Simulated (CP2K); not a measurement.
# A series of single points on CsPbCl3

System: CsPbCl3 (Pm-3m, 5 atoms in the cell).
Method: Kohn-Sham DFT of a periodic cell, LDA, GTH-PADE with UZH-TZVP basis, no spin polarisation (CP2K 2026.2).

The 6 runs differ only in the geometry, by an even scaling of the cell at fixed fractional positions. The structure derives from an entry of the Crystallography Open Database.

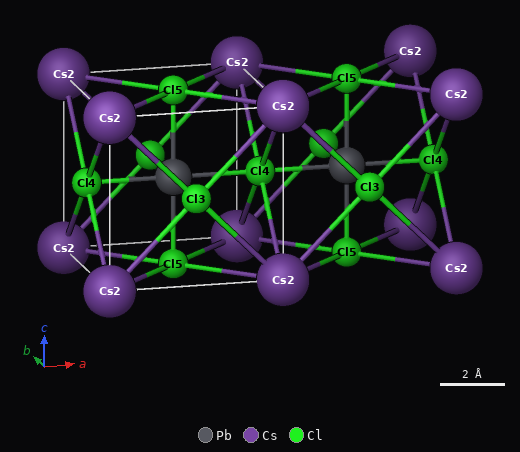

Figure 1. The structure of run 4 (ball-and-stick view of the cell of the calculation, repeated 2 × 1 × 1, seen slightly off an axis; atoms are numbered from 1 in the order of the input).

**Input of run 4**
```
&GLOBAL
  PROJECT cspbcl3_eos
  RUN_TYPE ENERGY_FORCE
  PRINT_LEVEL LOW
&END GLOBAL
&FORCE_EVAL
  METHOD QS
  STRESS_TENSOR ANALYTICAL
  &DFT
    BASIS_SET_FILE_NAME BASIS_MOLOPT_UZH
    POTENTIAL_FILE_NAME GTH_POTENTIALS
    WFN_RESTART_FILE_NAME previous-RESTART.kp
    &MGRID
      CUTOFF 450
      REL_CUTOFF 60
      NGRIDS 4
    &END MGRID
    &QS
      METHOD GPW
      EPS_DEFAULT 1.0E-10
    &END QS
    &KPOINTS
      SCHEME MONKHORST-PACK 5 5 5
      GAMMA_CENTERED T
      SYMMETRY T
      SYMMETRY_BACKEND SPGLIB
    &END KPOINTS
    &SCF
      SCF_GUESS RESTART
      EPS_SCF 1.0E-6
      MAX_SCF 100
      ADDED_MOS 16
      CHOLESKY OFF
      EPS_EIGVAL 1.0E-7
      &DIAGONALIZATION ON
        ALGORITHM STANDARD
      &END DIAGONALIZATION
      &MIXING ON
        METHOD BROYDEN_MIXING
        ALPHA 0.4
        BETA 1.5
        NBUFFER 8
      &END MIXING
      &SMEAR ON
        METHOD FERMI_DIRAC
        ELECTRONIC_TEMPERATURE 580.23
      &END SMEAR
    &END SCF
    &XC
      &XC_FUNCTIONAL
        &LDA_X
        &END LDA_X
        &LDA_C_PW
        &END LDA_C_PW
      &END XC_FUNCTIONAL
    &END XC
    &PRINT
      &KPOINTS ON
      &END KPOINTS
      &MULLIKEN ON
      &END MULLIKEN
      &MO ON
        ENERGIES T
        OCCUPATION_NUMBERS T
        &EACH
          QS_SCF 0
        &END EACH
        ADD_LAST NUMERIC
      &END MO
    &END PRINT
  &END DFT
  &SUBSYS
    &CELL
      ABC 5.6421202871 5.6421202871 5.6421202871
      ALPHA_BETA_GAMMA 90.0000000000 90.0000000000 90.0000000000
      PERIODIC XYZ
    &END CELL
    &COORD
      SCALED
      Pb  0.5000000000 0.5000000000 0.5000000000
      Cs  0.0000000000 0.0000000000 0.0000000000
      Cl  0.5000000000 0.0000000000 0.5000000000
      Cl  0.0000000000 0.5000000000 0.5000000000
      Cl  0.5000000000 0.5000000000 0.0000000000
    &END COORD
    &KIND Pb
      BASIS_SET TZVP-MOLOPT-PBE-GTH-q4
      POTENTIAL GTH-PADE-q4
    &END KIND
    &KIND Cs
      BASIS_SET TZVP-MOLOPT-PBE-GTH-q9
      POTENTIAL GTH-PADE-q9
    &END KIND
    &KIND Cl
      BASIS_SET TZVP-MOLOPT-PBE-GTH-q7
      POTENTIAL GTH-PADE-q7
    &END KIND
    &PRINT
      &ATOMIC_COORDINATES ON
      &END ATOMIC_COORDINATES
      &CELL ON
      &END CELL
      &SYMMETRY ON
      &END SYMMETRY
    &END PRINT
  &END SUBSYS
  &PRINT
    &FORCES ON
    &END FORCES
    &STRESS_TENSOR ON
    &END STRESS_TENSOR
  &END PRINT
&END FORCE_EVAL
```

Command:
```bash
OMP_NUM_THREADS=2 cp2k.psmp -i cspbcl3_eos.inp -o cspbcl3_eos.out
```

Run 3 differs from it as follows:
```diff
-      ABC 5.6421202871 5.6421202871 5.6421202871
+      ABC 5.5673814169 5.5673814169 5.5673814169
```

**Results, with one run withheld**

```tsv
run	volume per atom (Å³)	free energy per atom, from the lowest run given (meV)	pressure (GPa)	gap on the mesh (eV)
1	33.104	0.00	0.11	2.63
2	33.809	0.84	−0.48	2.67
3	34.513	?	?	?
4	35.922	17.00	−1.89	2.79
5	36.626	26.11	−2.25	2.82
6	37.330	36.73	−2.57	2.85
```

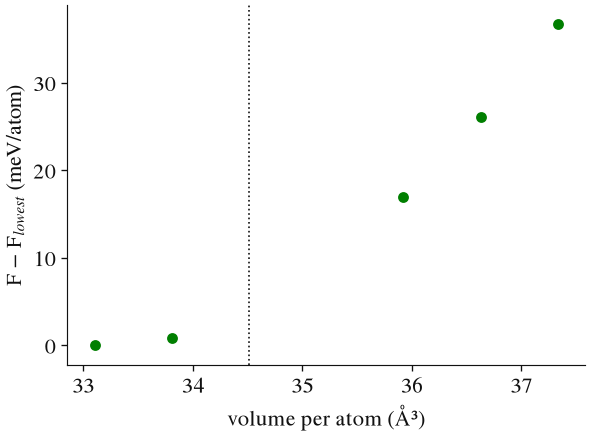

Figure 2. Free energy per atom of the runs given; the dotted line marks run 3.

Fit the runs given and predict run 3.

A cubic polynomial in V^(−2/3) (the Birch–Murnaghan form), fitted to the 5 runs given, misses them by under 0.01 meV per atom. With x = V^(−2/3) − 0.09294 Å⁻², it reads F = 10.311 − 5402 x + 6.9507e+05 x² + 2.4839e+06 x³ (meV per atom). At run 3 it gives 4.13 meV per atom, and the run itself gives 4.13. The slope of the fit gives a pressure −dF/dV of −1.01 GPa there, and the run prints −1.01 GPa. The fit has its minimum at 33.230 Å³ per atom, where V d²F/dV² gives 29 GPa: the bulk modulus at this level, since symmetry fixes the shape and the positions. The gap on the mesh goes, without turning, from 2.63 eV in run 1 to 2.85 eV in run 6; run 3 has 2.71 eV. These are gaps of this functional on this mesh, which can miss the band edges; they aren't the measured gap.

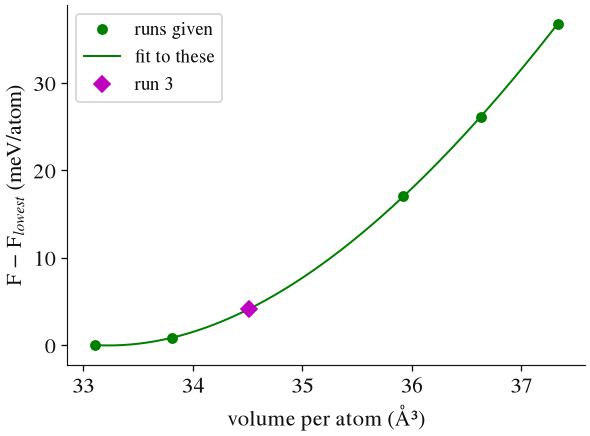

Figure 3. The fit and the withheld run.

**Some lines of the output (run 3)**
```
[...]
  Step     Update method      Time    Convergence         Total energy    Change
  Fermi energy:                                                 0.10023072393197
  Total energy:                                               -69.08390898903934
  Total energy (extrapolated to T->0):                        -69.08390898903930
 MO| E(Fermi):            0.100231 a.u.          2.727417 eV
 MO| Band gap:            0.130305 a.u.          3.545770 eV
 MO| Band gap:            0.141899 a.u.          3.861257 eV
 MO| Band gap:            0.163878 a.u.          4.459352 eV
 MO| Band gap:            0.174920 a.u.          4.759802 eV
 MO| Band gap:            0.186890 a.u.          5.085537 eV
 MO| Band gap:            0.233421 a.u.          6.351711 eV
 MO| Band gap:            0.226300 a.u.          6.157933 eV
 MO| Band gap:            0.217004 a.u.          5.904978 eV
 MO| Band gap:            0.202719 a.u.          5.516252 eV
```

Notes: Spin–orbit coupling is left out, which matters for Pb.

Timing: 6 timed runs behind this (LDA single point; inputs of 5 atoms) needed 14 to 28 s of wall time each (median 19 s), on 2 threads of Intel Xeon Platinum 8259CL (Skylake/Cascade Lake). The hosts were shared, so the times are rough.
